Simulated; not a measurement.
# Ga₂CoS₄: which moments are parallel?

Ga₂CoS₄ in the tetragonal space group I4̄. Collinear spins, PBEsol+U. Red arrows stand for moments up, blue ones for moments down; the arrows' direction in space is only a way to draw them. Other atoms are drawn small. Thin lines mark a cell that repeats in the calculation.

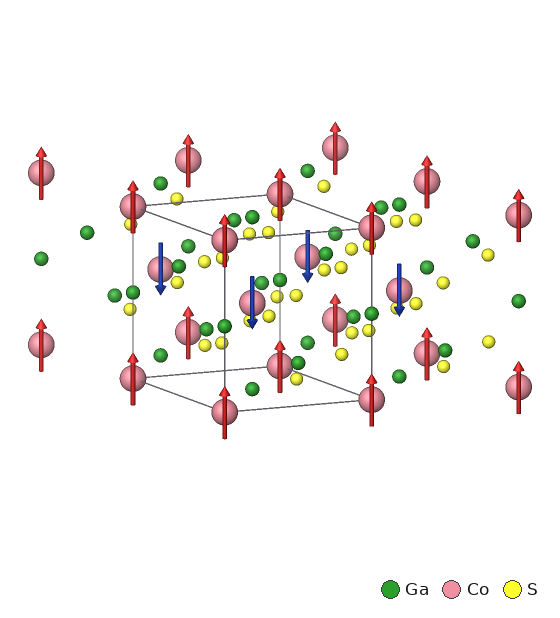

The Co atoms carry 2.30 μB each, as the program attributes them to the atoms. Counted once each, as many moments point up as down, so the order is antiferromagnetic; the picture shows some atoms more than once. Seen from any one Co atom, all four Co at 5.29 Å are antiparallel; of the 8 Co at 6.45 Å, 4 are parallel and 4 antiparallel. Whether this order is the lowest in energy takes runs of other orders to tell.

Measured cost: 2.2 min on 4 threads of Arm Neoverse V1, shared host (SCF, PBEsol+U, spin-polarised, Ga2CoS4, 14 atoms, k-mesh 8×8×4, cutoff 420 eV).
